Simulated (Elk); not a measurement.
# CaS: which peaks come from the k-mesh?

Oldhamite (CaS), cubic, space group Fm3̄m (No. 225), a = 5.686 Å. Two runs with PBE in Elk differ in the mesh of k-points alone. The plot shows ε₂, with Lorentzian lines of 0.30 eV full width.

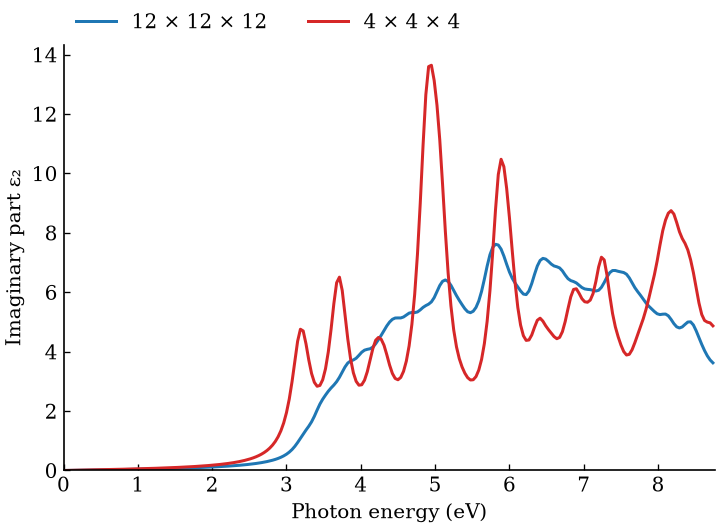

The two curves differ by up to 59 % of the tallest peak. The coarse mesh has peaks at 3.2, 3.7, 4.9 and 8.2 eV where the fine one gives less than two thirds of the height. With few points each transition shows as a line of its own, so such peaks belong largely to the sampling, not to the crystal. The dielectric constant ε∞ changes as well, from 5.59 to 5.17.

Unless a measurement is named, the values are calculated.

Measured cost of this study's runs, whether or not they are used above (Elk, PBE, LAPW, CaS, 2 atoms), all on 4 threads of Arm Neoverse N1, shared host:

| run | k-mesh | wall time |
| --- | --- | --- |
| SCF | 4×4×4 | 5 s |
| independent-particle spectrum | 4×4×4 | 0.28 s |
| SCF | 12×12×12 | 10 s |
| independent-particle spectrum | 12×12×12 | 2.8 s |

Each time is that of one step. Some steps read the files of earlier runs, which need not all be listed here.
